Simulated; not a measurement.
# WF5: from a guess to a relaxed structure, part 2 of 3

Where does this trial cell of WF5 go when cell and atoms are let free?

DFT PBE, scalar-relativistic, plane waves, PAW. The steps go on from the part before.

**3. A loose first relaxation**

input.yaml, as its differences from that of step 2:

```diff
@@ -25 +25,9 @@
   eigenvalues: true
+  populations: true
+magnetization:
+  spin_polarized: true
+relax:
+  adjacent_minimum: "off"
+  f_tol: 0.04
+  max_steps: 70
+  cell: { stress_tol: 0.4 }
```

The run is started by

```sh
dft run input.yaml --threads 1 --pin off --max-ram 2560MiB --backend cpu --events-out ev --progress --plain --runs-dir out
```

The program printed:

```text
Warning: RAYON_NUM_THREADS=1 ignored (pool sized by the plan → 1); use --threads N
band count auto-derived: 33 (N_el = 49.0; filled up to band 25; 31 by the electrons, moments and atoms)
Engine: dft, x86_64-unknown-linux-gnu
Pseudopotentials: kind: paw
Pseudopotential: W, paw, valence charge 14, recommended cutoff 420 eV (normal), W.paw
Pseudopotential: F, paw, valence charge 7, recommended cutoff 420 eV (normal), F.paw
Functional definition: PBE
  parameter kappa = 0.804
  parameter beta = 0.06672455060314922
  exchange = pbe_x(kappa = kappa, mu = beta*pi^2/3)
  correlation = pbe_c(beta = beta)
Crystal: 6 atoms, lattice volume = 81.463 Å³
Basis set: ecut = 420 eV, 1615 PW (Γ), exchange–correlation on 72×72×54 points (8 copies of the dense FFT grid, shifted against one another)
Bands: 33, of which v1, the nominal top of the filled ones, is band 25 counted from 1 (24 counted from 0)
Symmetry: 24 space group operations
Space group: P6/mmm (ITA 191), of the structure as read, at distance tolerance 4.3e-5 Å
k-points: 21 of 144
Non-local potential: W, projectors of the file, l = 0: 3, l = 1: 2, l = 2: 2, l = 3: 1
Non-local potential: F, projectors of the file, l = 0: 2, l = 1: 2, l = 2: 1
PAW form: soft (Blöchl's): semilocal exchange-correlation on the pseudo side does not see the compensation charge
PAW one-centre angular grid: W, 590 points (default); XC on 64 Gauss nodes
PAW one-centre angular grid: F, 110 points (default); XC on 64 Gauss nodes
Initial density: superposition of atomic densities (chi_scale 0.1, normalization cell, long waves kept (reshape's long-wave potential 0.07 eV rms))
Initial wavefunctions: pseudopotential atomic-orbital guess
Functional: x = pbe(κ = 0.804, μ = 0.2195149727645171), c = pbe(β = 0.06672455060314922)
SCF iter   1: F=—  HF=-14411.727105 eV  |F-HF|=—  |Δ(HF+E_count)|=         —  Δρ=1.47e-1 (↑1.47e-1 ↓1.47e-1)  dr2=1.24e2  dr2_m=0.00e0  M=0.000 μB ∫|m|=0.000 μB  β_m=0.30  ethr=3.10e-3  ⟨swp⟩=6.4  Hψ=2935  notcnv=0
preconditioner: auto → Kerker (q_TF=auto, 2.507 Å⁻¹)  [metal: Δε(μ)=0.015 eV  Ē_g=9.687 eV  σ=0.100 eV  W_gap=0.09  n_scr=20 (ndim 8)  ℏωp=26.3 eV  f_vac=0.000  D(μ)=12.91/eV (n_scr^D=216)]
spin=Collinear: Kerker preconditioning applied to the charge; magnetization (m = ρ↑ − ρ↓) channel mixes plain (no charge-response kernel on spin).
SCF iter   2: F=—  HF=-14418.087116 eV  |F-HF|=—  |Δ(HF+E_count)|=    6.36e0  Δρ=1.11e-1 (↑1.11e-1 ↓1.11e-1)  dr2=5.83e1  dr2_m=0.00e0  M=0.000 μB ∫|m|=0.000 μB  β_m=0.24  ethr=3.10e-3  ⟨swp⟩=3.2  Hψ=1680  notcnv=0  defer=17
preconditioner: auto → Resta (q_TF=auto, 2.507 Å⁻¹)  ε∞=5.4  [insulator: Δε(μ)=0.104 eV  Ē_g=12.626 eV  σ=0.100 eV  W_gap=0.50  n_scr=20 (ndim 8)  ℏωp=26.3 eV  f_vac=0.000  D(μ)=2.78/eV (n_scr^D=20)  ε∞_Penn≈5.4]
spin=Collinear: Resta preconditioning applied to the charge; magnetization (m = ρ↑ − ρ↓) channel mixes plain (no charge-response kernel on spin).
SCF iter   3: F=—  HF=-14411.820846 eV  |F-HF|=—  |Δ(HF+E_count)|=    6.27e0  Δρ=7.63e-2 (↑7.63e-2 ↓7.63e-2)  dr2=3.37e1  dr2_m=0.00e0  M=0.000 μB ∫|m|=0.000 μB  β_m=0.62  ethr=3.10e-3  ⟨swp⟩=2.9  Hψ=1387  notcnv=0  defer=37
SCF iter   4: F=—  HF=-14408.528354 eV  |F-HF|=—  |Δ(HF+E_count)|=    3.29e0  Δρ=1.93e-2 (↑1.93e-2 ↓1.93e-2)  dr2=1.37e0  dr2_m=0.00e0  M=0.000 μB ∫|m|=0.000 μB  β_m=0.69  ethr=3.10e-3  ⟨swp⟩=3.3  Hψ=1314  notcnv=0  defer=37
SCF iter   5: F=—  HF=-14408.887675 eV  |F-HF|=—  |Δ(HF+E_count)|=   3.59e-1  Δρ=3.88e-2 (↑3.88e-2 ↓3.88e-2)  dr2=7.50e0  dr2_m=0.00e0  M=0.000 μB ∫|m|=0.000 μB  β_m=0.48  ethr=2.80e-3  ⟨swp⟩=2.6  Hψ=1077  notcnv=0  defer=32  recentre
SCF iter   6: F=—  HF=-14408.533290 eV  |F-HF|=—  |Δ(HF+E_count)|=   3.54e-1  Δρ=2.33e-2 (↑2.33e-2 ↓2.33e-2)  dr2=3.38e0  dr2_m=0.00e0  M=0.000 μB ∫|m|=0.000 μB  β_m=0.47  ethr=2.80e-3  ⟨swp⟩=2.2  Hψ=940  notcnv=0  defer=27
SCF iter   7: F=—  HF=-14408.545050 eV  |F-HF|=—  |Δ(HF+E_count)|=   1.18e-2  Δρ=3.33e-2 (↑3.33e-2 ↓3.33e-2)  dr2=5.52e0  dr2_m=0.00e0  M=0.000 μB ∫|m|=0.000 μB  β_m=0.41  ethr=2.80e-3  ⟨swp⟩=1.3  Hψ=749  notcnv=0  defer=27
SCF iter   8: F=—  HF=-14405.103350 eV  |F-HF|=—  |Δ(HF+E_count)|=    3.44e0  Δρ=1.67e-1 (↑1.37e-1 ↓1.67e-1)  dr2=2.78e1  dr2_m=1.39e1  M=9.516 μB ∫|m|=9.516 μB  ethr=2.80e-3  ⟨swp⟩=1.1  Hψ=685  notcnv=0  defer=26
Mixer restart at iter 8: flushing history
SCF iter   9: F=—  HF=-14411.302029 eV  |F-HF|=—  |Δ(HF+E_count)|=         —  Δρ=6.32e-2 (↑6.26e-2 ↓6.32e-2)  dr2=1.94e1  dr2_m=1.42e-1  M=9.059 μB ∫|m|=9.084 μB  β_m=0.41  ethr=2.80e-3  ⟨swp⟩=3.8  Hψ=3464  notcnv=0  defer=65
SCF iter  10: F=—  HF=-14411.987782 eV  |F-HF|=—  |Δ(HF+E_count)|=   6.86e-1  Δρ=1.82e-1 (↑1.20e-1 ↓1.82e-1)  dr2=4.81e1  dr2_m=1.08e1  M=1.002 μB ∫|m|=1.654 μB  β_m=0.23  ethr=2.80e-3  ⟨swp⟩=3.0  Hψ=3128  notcnv=0  defer=67  recentre
SCF iter  11: F=—  HF=-14410.118883 eV  |F-HF|=—  |Δ(HF+E_count)|=    1.87e0  Δρ=5.23e-2 (↑5.23e-2 ↓5.22e-2)  dr2=1.31e1  dr2_m=1.46e-1  M=8.875 μB ∫|m|=8.895 μB  β_m=0.15  ethr=2.80e-3  ⟨swp⟩=3.0  Hψ=2880  notcnv=0  defer=85
SCF iter  12: F=—  HF=-14409.217453 eV  |F-HF|=—  |Δ(HF+E_count)|=   9.01e-1  Δρ=4.40e-2 (↑3.20e-2 ↓4.40e-2)  dr2=4.79e-1  dr2_m=7.25e-1  M=6.368 μB ∫|m|=6.445 μB  β_m=0.28  ethr=2.80e-3  ⟨swp⟩=2.1  Hψ=1957  notcnv=0  defer=63
SCF iter  13: F=—  HF=-14409.714100 eV  |F-HF|=—  |Δ(HF+E_count)|=   4.97e-1  Δρ=8.55e-2 (↑6.34e-2 ↓8.55e-2)  dr2=1.11e1  dr2_m=2.85e0  M=3.193 μB ∫|m|=3.421 μB  β_m=0.21  ethr=9.77e-4  ⟨swp⟩=2.0  Hψ=1755  notcnv=0  defer=63  recentre
SCF iter  14: F=—  HF=-14409.412724 eV  |F-HF|=—  |Δ(HF+E_count)|=   3.01e-1  Δρ=2.99e-2 (↑2.36e-2 ↓2.99e-2)  dr2=2.15e-1  dr2_m=3.60e-1  M=6.028 μB ∫|m|=6.096 μB  β_m=0.34  ethr=9.77e-4  ⟨swp⟩=2.2  Hψ=1714  notcnv=0  defer=63
SCF iter  15: F=—  HF=-14409.662117 eV  |F-HF|=—  |Δ(HF+E_count)|=   2.49e-1  Δρ=2.88e-2 (↑2.06e-2 ↓2.88e-2)  dr2=1.73e0  dr2_m=2.00e-1  M=6.472 μB ∫|m|=6.505 μB  β_m=0.33  ethr=4.38e-4  ⟨swp⟩=2.6  Hψ=2945  notcnv=0  defer=56  recentre
SCF iter  16: F=—  HF=-14409.566399 eV  |F-HF|=—  |Δ(HF+E_count)|=   9.57e-2  Δρ=1.37e-2 (↑8.77e-3 ↓1.37e-2)  dr2=1.28e-1  dr2_m=5.33e-2  M=5.737 μB ∫|m|=5.798 μB  β_m=0.49  ethr=4.38e-4  ⟨swp⟩=2.0  Hψ=1638  notcnv=0  defer=56
SCF iter  17: F=—  HF=-14409.572536 eV  |F-HF|=—  |Δ(HF+E_count)|=   6.14e-3  Δρ=9.91e-3 (↑9.91e-3 ↓9.39e-3)  dr2=1.34e-1  dr2_m=3.81e-2  M=5.296 μB ∫|m|=5.374 μB  β_m=0.49  ethr=2.61e-4  ⟨swp⟩=1.2  Hψ=1503  notcnv=0  defer=56
SCF iter  18: F=—  HF=-14409.582269 eV  |F-HF|=—  |Δ(HF+E_count)|=   9.73e-3  Δρ=1.44e-2 (↑9.11e-3 ↓1.44e-2)  dr2=2.61e-1  dr2_m=5.85e-2  M=5.825 μB ∫|m|=5.888 μB  β_m=0.62  ethr=2.61e-4  ⟨swp⟩=1.8  Hψ=1502  notcnv=0  defer=56
SCF iter  19: F=—  HF=-14409.582845 eV  |F-HF|=—  |Δ(HF+E_count)|=   5.76e-4  Δρ=1.38e-2 (↑8.72e-3 ↓1.38e-2)  dr2=2.46e-1  dr2_m=5.26e-2  M=5.823 μB ∫|m|=5.887 μB  β_m=0.81  ethr=2.61e-4  ⟨swp⟩=1.0  Hψ=1607  notcnv=0  defer=56
SCF iter  20: F=—  HF=-14409.580595 eV  |F-HF|=—  |Δ(HF+E_count)|=   2.25e-3  Δρ=8.30e-3 (↑5.42e-3 ↓8.30e-3)  dr2=1.12e-1  dr2_m=1.86e-2  M=5.714 μB ∫|m|=5.790 μB  β_m=0.91  ethr=2.61e-4  ⟨swp⟩=1.0  Hψ=1330  notcnv=0  defer=56
SCF iter  21: F=—  HF=-14409.575533 eV  |F-HF|=—  |Δ(HF+E_count)|=   5.06e-3  Δρ=1.47e-3 (↑1.03e-3 ↓1.47e-3)  dr2=1.20e-3  dr2_m=6.04e-4  M=5.486 μB ∫|m|=5.573 μB  β_m=0.95  ethr=2.29e-4  ⟨swp⟩=1.0  Hψ=1341  notcnv=0  defer=56
SCF iter  22: F=—  HF=-14409.575615 eV  |F-HF|=—  |Δ(HF+E_count)|=   8.22e-5  Δρ=1.28e-3 (↑5.70e-4 ↓1.28e-3)  dr2=1.90e-3  dr2_m=3.30e-4  M=5.511 μB ∫|m|=5.595 μB  β_m=0.95  ethr=2.44e-6  ⟨swp⟩=2.5  Hψ=2336  notcnv=0  defer=56
SCF iter  23: F=—  HF=-14409.575522 eV  |F-HF|=—  |Δ(HF+E_count)|=   9.30e-5  Δρ=1.80e-4 (↑1.26e-4 ↓1.80e-4)  dr2=5.07e-5  dr2_m=7.89e-6  M=5.484 μB ∫|m|=5.570 μB  β_m=0.88  ethr=2.44e-6  ⟨swp⟩=1.1  Hψ=1333  notcnv=0  defer=56
SCF iter  24: F=—  HF=-14409.575477 eV  |F-HF|=—  |Δ(HF+E_count)|=   4.51e-5  Δρ=1.44e-4 (↑1.00e-4 ↓1.44e-4)  dr2=3.45e-5  dr2_m=5.11e-6  M=5.478 μB ∫|m|=5.564 μB  β_m=0.88  ethr=1.03e-7  ⟨swp⟩=2.4  Hψ=2062  notcnv=0  defer=56
SCF iter  25: F=—  HF=-14409.575476 eV  |F-HF|=—  |Δ(HF+E_count)|=   9.28e-7  Δρ=6.13e-5 (↑4.99e-5 ↓6.13e-5)  dr2=6.68e-6  dr2_m=1.38e-6  M=5.479 μB ∫|m|=5.565 μB  β_m=0.94  ethr=7.05e-8  ⟨swp⟩=1.0  Hψ=1330  notcnv=0  defer=56
SCF iter  26: F=—  HF=-14409.575476 eV  |F-HF|=—  |Δ(HF+E_count)|=   4.73e-9  Δρ=4.16e-5 (↑1.66e-5 ↓4.16e-5)  dr2=1.99e-6  dr2_m=2.04e-7  M=5.481 μB ∫|m|=5.567 μB  β_m=0.74  ethr=1.36e-8  ⟨swp⟩=1.0  Hψ=1330  notcnv=0  defer=56
SCF iter  27: F=-14409.575476 eV  HF=-14409.575476 eV  |F-HF|=3.51e-8  |Δ(HF+E_count)|=   1.41e-7  Δρ=6.55e-6 (↑2.57e-6 ↓6.55e-6)  dr2=4.51e-8  dr2_m=6.31e-9  M=5.481 μB ∫|m|=5.567 μB  ethr=2.04e-10  ⟨swp⟩=5.8  Hψ=5134  notcnv=0
SCF 1 converged in 27 iterations: F = -14409.575476 eV  dr2 = 4.51e-8
relax step   1: F+E_penalty+E_count = -14409.57547604 eV  Δ(F+E_penalty+E_count) = +0.000e0 eV  max|allowed force component| = 8.866e-18 eV/Å  Δτ_max = 0.0000 Å  P = -12.063 GPa  Ω = 81.463 Å³  (27 SCF iters, dr2 threshold 1.00e-7 eV, accepted)
[... from here on, the SCF cycles and remarks between the steps are left out ...]
relax step   2: F+E_penalty+E_count = -14410.82609001 eV  Δ(F+E_penalty+E_count) = -1.251e0 eV  max|allowed force component| = 1.272e-17 eV/Å  Δτ_max = 0.0000 Å  P = -11.896 GPa  Ω = 75.020 Å³  energy of the carried Pulay correction = +3.401e-2 eV  (11 SCF iters, dr2 threshold 6.00e-7 eV, accepted)
relax step   3: F+E_penalty+E_count = -14412.17937333 eV  Δ(F+E_penalty+E_count) = -1.353e0 eV  max|allowed force component| = 5.397e-18 eV/Å  Δτ_max = 0.0000 Å  P = -10.434 GPa  Ω = 69.078 Å³  energy of the carried Pulay correction = +6.793e-2 eV  (12 SCF iters, dr2 threshold 6.00e-7 eV, accepted)
relax step   4: F+E_penalty+E_count = -14413.53639103 eV  Δ(F+E_penalty+E_count) = -1.357e0 eV  max|allowed force component| = 4.530e-18 eV/Å  Δτ_max = 0.0000 Å  P = -6.136 GPa  Ω = 64.324 Å³  energy of the carried Pulay correction = +9.668e-2 eV  (10 SCF iters, dr2 threshold 6.00e-7 eV, accepted)
relax step   5: F+E_penalty+E_count = -14414.21740673 eV  Δ(F+E_penalty+E_count) = -6.810e-1 eV  max|allowed force component| = 5.782e-18 eV/Å  Δτ_max = 0.0000 Å  P = +5.043 GPa  Ω = 60.004 Å³  energy of the carried Pulay correction = +1.244e-1 eV  (12 SCF iters, dr2 threshold 6.00e-7 eV, accepted)
relax step   6: F+E_penalty+E_count = -14414.25936625 eV  Δ(F+E_penalty+E_count) = -4.196e-2 eV  max|allowed force component| = 2.891e-18 eV/Å  Δτ_max = 0.0000 Å  P = -3.160 GPa  Ω = 63.508 Å³  energy of the carried Pulay correction = +1.001e-1 eV  (8 SCF iters, dr2 threshold 6.00e-7 eV, accepted)
relax step   7: F+E_penalty+E_count = -14414.28102589 eV  Δ(F+E_penalty+E_count) = -2.166e-2 eV  max|allowed force component| = 5.011e-18 eV/Å  Δτ_max = 0.0000 Å  P = +0.309 GPa  Ω = 62.131 Å³  energy of the carried Pulay correction = +1.092e-1 eV  (10 SCF iters, dr2 threshold 6.00e-7 eV, accepted)
relax step   8: F+E_penalty+E_count = -14414.28064377 eV  Δ(F+E_penalty+E_count) = +3.821e-4 eV  max|allowed force component| = 8.674e-19 eV/Å  Δτ_max = 0.0000 Å  P = +0.008 GPa  Ω = 62.232 Å³  energy of the carried Pulay correction = +1.086e-1 eV  (8 SCF iters, dr2 threshold 6.00e-7 eV, accepted)
relax step   9: F+E_penalty+E_count = -14414.46653582 eV  Δ(F+E_penalty+E_count) = -1.859e-1 eV  max|allowed force component| = 2.313e-18 eV/Å  Δτ_max = 0.0000 Å  P = +3.230 GPa  Ω = 62.232 Å³  stress off target by 1.03e1 GPa  SCF on the basis re-selected at this cell (its energy is not comparable with the rows above)  (9 SCF iters)
relax step  10: F+E_penalty+E_count = -14414.55366168 eV  Δ(F+E_penalty+E_count) = -8.713e-2 eV  max|allowed force component| = 4.867e-18 eV/Å  Δτ_max = 0.0000 Å  P = +1.605 GPa  Ω = 63.915 Å³  energy of the carried Pulay correction = -1.376e-2 eV  (12 SCF iters, dr2 threshold 6.00e-7 eV, accepted)
relax step  11: F+E_penalty+E_count = -14414.57473098 eV  Δ(F+E_penalty+E_count) = -2.107e-2 eV  max|allowed force component| = 4.433e-18 eV/Å  Δτ_max = 0.0000 Å  P = +0.119 GPa  Ω = 65.499 Å³  energy of the carried Pulay correction = -2.654e-2 eV  (9 SCF iters, dr2 threshold 6.00e-7 eV, accepted)
relax step  12: F+E_penalty+E_count = -14414.63277571 eV  Δ(F+E_penalty+E_count) = -5.804e-2 eV  max|allowed force component| = 5.782e-18 eV/Å  Δτ_max = 0.0000 Å  P = +1.506 GPa  Ω = 65.499 Å³  stress off target by 3.40e0 GPa  SCF on the basis re-selected at this cell (its energy is not comparable with the rows above)  (9 SCF iters)
relax step  13: F+E_penalty+E_count = -14414.64267461 eV  Δ(F+E_penalty+E_count) = -9.899e-3 eV  max|allowed force component| = 2.891e-18 eV/Å  Δτ_max = 0.0000 Å  P = +0.660 GPa  Ω = 66.780 Å³  energy of the carried Pulay correction = -1.001e-2 eV  (9 SCF iters, dr2 threshold 6.00e-7 eV, accepted)
relax step  14: F+E_penalty+E_count = -14414.63756025 eV  Δ(F+E_penalty+E_count) = +5.114e-3 eV  max|allowed force component| = 2.506e-18 eV/Å  Δτ_max = 0.0000 Å  P = -0.076 GPa  Ω = 67.746 Å³  energy of the carried Pulay correction = -1.844e-2 eV  (9 SCF iters, dr2 threshold 6.00e-7 eV, accepted)
relax step  15: F+E_penalty+E_count = -14414.66193494 eV  Δ(F+E_penalty+E_count) = -2.437e-2 eV  max|allowed force component| = 6.553e-18 eV/Å  Δτ_max = 0.0000 Å  P = +0.187 GPa  Ω = 67.746 Å³  stress off target by 6.93e-1 GPa  SCF on the basis re-selected at this cell (its energy is not comparable with the rows above)  (7 SCF iters)
relax step  16: F+E_penalty+E_count = -14414.66039121 eV  Δ(F+E_penalty+E_count) = +1.544e-3 eV  max|allowed force component| = 7.903e-18 eV/Å  Δτ_max = 0.0000 Å  P = +0.104 GPa  Ω = 68.126 Å³  energy of the carried Pulay correction = -2.766e-3 eV  (8 SCF iters, dr2 threshold 6.00e-7 eV, accepted)
relax step  17: F+E_penalty+E_count = -14414.66366577 eV  Δ(F+E_penalty+E_count) = -3.275e-3 eV  max|allowed force component| = 7.517e-18 eV/Å  Δτ_max = 0.0000 Å  P = +0.138 GPa  Ω = 68.126 Å³  stress off target by 2.68e-1 GPa  SCF on the basis re-selected at this cell (its energy is not comparable with the rows above)  (6 SCF iters)
basis re-selected at this cell: Δ(F+E_penalty+E_count) = -3.275e-3 eV, ΔP = +0.034 GPa vs the last step (what re-selecting the basis moved, of the pressure what is left beyond the Pulay correction that the steps carried, after the strain that the cell walked since its last selection, with what the two solves' SCF thresholds leave and, on support functions, any second-order correction that the steps lacked; it is no measure of the basis error at this ecutwfc). This SCF's stress stands 2.68e-1 GPa from its target on what of the cell is left free (relax.cell.stress_tol is 4.00e-1 GPa) and its largest allowed force component is 7.52e-18 eV/Å (relax.f_tol is 4.00e-2 eV/Å): within both
SCF converged after 6 iterations
Magnetization: 4.1105 μB (26.5552 up, 22.4448 down)
Absolute magnetization: 4.2457 μB (∫|ρ↑−ρ↓|, with the PAW one-centre terms)
Spin contamination: 0.0172 ħ² per cell (⟨S²⟩ above its minimum at these occupations)
Per-site moments (μB) at R_I (Å): [(1.8504665106373546, 0.9479726744437769), (0.3770474134156348, 0.820968418161786), (-0.004702093436178819, 0.9479726744437769), (0.3770474134156349, 0.8209684181617859), (-0.00470209343617869, 0.9479726744437769), (0.3770474134156346, 0.8209684181617859)]
Free energy (F): -14414.663666 eV
Harris-Foulkes:  -14414.663666 eV  (|F-HF|=9.06e-10)
Internal energy: -14414.625829 eV  (E = F + TS)
E sigma→0 (E₀):  -14414.644747 eV
Entropy (-TS):   -0.037837 eV (-6.306 meV/atom)
Fermi energy:    7.074647 eV
--- Per-component energies (eV) ---
  E_band       = -389.056336
  E_kinetic    = 1464.840736
  E_local      = -3506.659839  (includes V_loc(G=0)·N_el)
  E_nonlocal   = 371.813990
  E_hartree    = 1235.448105
  E_xc         = -656.897446
  E_vxc        = -738.337078  (∫ρ·V_xc dr)
  E_paw        = -9561.929383  (= ΣΔE_a)
  E_vpaw       = -451.620605  (= ΣTr[D̂ρ^β])
  E_aug_tail   = 0.010137  (compensation charges beyond the density's cutoff)
  E_ewald      = -3761.252129
  E_smearing   = -0.037837  (= −TS)
  E_closure    = 0.000000  (closes the sum)
  Σ components = -14414.663666   (vs F -14414.663666, Δ=0.00e0)
--- Forces (eV/Å), atoms counted from 1 ---
  atom   1  W     -0.00000000     0.00000000     0.00000000
  atom   2  F     -0.00000000    -0.00000000     0.00000000
  atom   3  F      0.00000000     0.00000000     0.00000000
  atom   4  F      0.00000000     0.00000000     0.00000000
  atom   5  F     -0.00000000    -0.00000000    -0.00000000
  atom   6  F      0.00000000     0.00000000     0.00000000
  max |Σ_I F_I| component: 3.47e-18 eV/Å
--- Stress (GPa, compression-positive) ---
        0.072254       0.000000       0.000000
        0.000000       0.072254       0.000000
        0.000000       0.000000       0.268236
  P = ⅓ Tr σ = 0.1376 GPa (1.376 kbar)
--- Band table (eV; the first three rows and the last of 42) ---
  k-point 0 ↑: bands = ["-68.7470", "-33.2254", "-33.2254", "-32.6972", "-18.1065", "-16.6790", "-16.4818", "-13.7328", "-13.7328", "-1.3777", "-1.3777", "-0.2787", "0.3362", "1.9139", "1.9139", "2.3986", "2.3986", "2.6478", "3.6535", "4.9675", "4.9675", "6.2704", "6.2704", "6.2996", "6.7629", "7.3116", "7.3116", "9.0029", "9.2607", "9.2607", "15.9521", "19.7187", "19.7187"]
[... 3 lines left out ...]
--- Relaxed structure (13 steps of the walk, 13 accepted, 4 SCFs on fresh bases) ---
  F+E_penalty+E_count = -14414.66366577 eV   max|allowed force component| = 7.517e-18 eV/Å   (the final SCF, on the basis selected at the relaxed cell)
  cell:  # Å, volume = 68.1260 Å³
    - [3.9804529365419934, 2.311047086592361e-9, -5.630149637626841e-27]
    - [-1.9902264702724226, 3.4471733604582107, -8.397961595330829e-18]
    - [-4.281953482093273e-33, -7.421175588885074e-18, 4.964976933862746]
  atoms:
    - { symbol: W, position: [1.7847761834125035e-34, 8.87313384822573e-34, -3.5149202458815922e-37] }
    - { symbol: F, position: [0.49999999999999994, 0.5, 0.49999999999999994] }
    - { symbol: F, position: [0.6666666666666666, 0.33333333333333337, -1.925929944387236e-34] }
    - { symbol: F, position: [-5.497294392211963e-17, 0.5, 0.49999999999999994] }
    - { symbol: F, position: [0.3333333333333333, 0.6666666666666666, 0.0] }
    - { symbol: F, position: [0.5, 3.9982875720742555e-26, 0.49999999999999994] }
--- Löwdin populations: 6 sites ---
  site symbol       q [e]    m [muB]
     0      W     12.3295     2.9568
     1      F      7.2351     0.3802
     2      F      7.4163    -0.0118
     3      F      7.2351     0.3802
     4      F      7.4163    -0.0118
     5      F      7.2351     0.3802
  spilling = 0.002703 (of n_electrons = 49.000000)
```

Wall time 58 s (1 thread of Intel Xeon 6975P-C (Granite Rapids), shared host); peak memory 0.45 GiB.

Step by step:

| step | E - E(step 1) (eV/cell) | largest force component (eV/Å) | pressure (GPa) | volume (Å³) |
| --- | --- | --- | --- | --- |
| 1 | 0.0000 | 0.0000 | -12.06 | 81.46 |
| 2 | -1.2506 | 0.0000 | -11.90 | 75.02 |
| 3 | -2.6039 | 0.0000 | -10.43 | 69.08 |
| 4 | -3.9609 | 0.0000 | -6.14 | 64.32 |
| 5 | -4.6419 | 0.0000 | 5.04 | 60.00 |
| 6 | -4.6839 | 0.0000 | -3.16 | 63.51 |
| 7 | -4.7056 | 0.0000 | 0.31 | 62.13 |
| 8 | -4.7052 | 0.0000 | 0.01 | 62.23 |
| 9 | -4.8911 | 0.0000 | 3.23 | 62.23 |
| 10 | -4.9782 | 0.0000 | 1.60 | 63.91 |
| 11 | -4.9993 | 0.0000 | 0.12 | 65.50 |
| 12 | -5.0573 | 0.0000 | 1.51 | 65.50 |
| 13 | -5.0672 | 0.0000 | 0.66 | 66.78 |
| 14 | -5.0621 | 0.0000 | -0.08 | 67.75 |
| 15 | -5.0865 | 0.0000 | 0.19 | 67.75 |
| 16 | -5.0849 | 0.0000 | 0.10 | 68.13 |
| 17 | -5.0882 | 0.0000 | 0.14 | 68.13 |

Step 1 is the start. Steps 9, 12, 15, 17 each repeat the geometry before them on a plane-wave basis chosen anew, so the energy can jump there without any move. The walk judges its steps with a correction for the finite basis (Pulay term) that this column leaves out, so accepted steps can climb here and lower ones be refused.

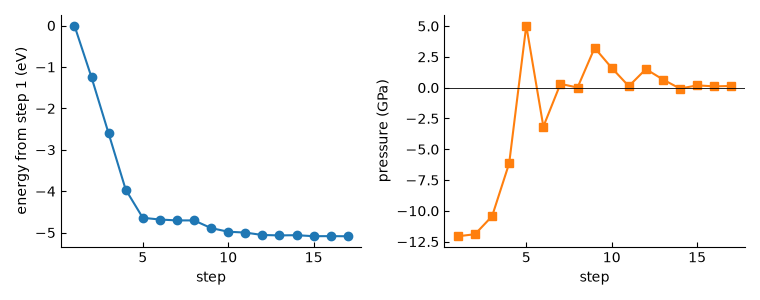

Energy and pressure along the relaxation.

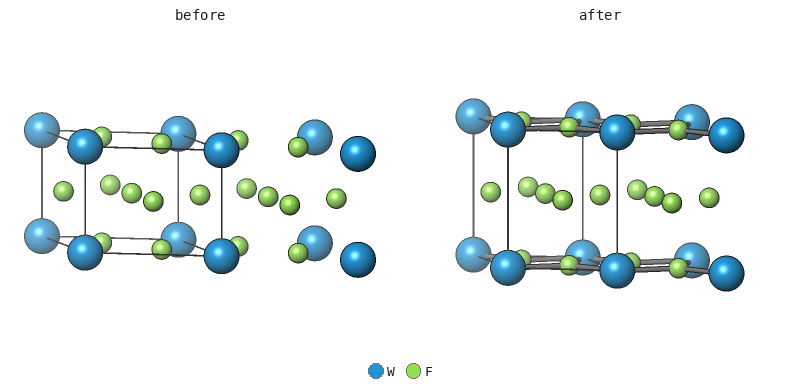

Before and after, at one scale.

|  | before | after | change |
| --- | --- | --- | --- |
| a (Å) | 4.972 | 3.980 | -19.9 % |
| b (Å) | 4.972 | 3.980 | -19.9 % |
| c (Å) | 3.805 | 4.965 | +30.5 % |
| volume (Å³/atom) | 13.58 | 11.35 | -16.4 % |
| shortest distance (Å) | 2.383 | 1.990 | -16.5 % |
| space group (0.01 Å) | P6/mmm | P6/mmm | same |

The run keeps the 24 symmetry operations of the start, so it could not have lowered the symmetry.

Per atom:

| atom | moment in the atom's sphere (μB) | Löwdin electrons |
| --- | --- | --- |
| W1 | 1.85 | 12.33 |
| F2 | 0.38 | 7.24 |
| F3 | 0.00 | 7.42 |
| F4 | 0.38 | 7.24 |
| F5 | 0.00 | 7.42 |
| F6 | 0.38 | 7.24 |

[end of part 2 of 3]
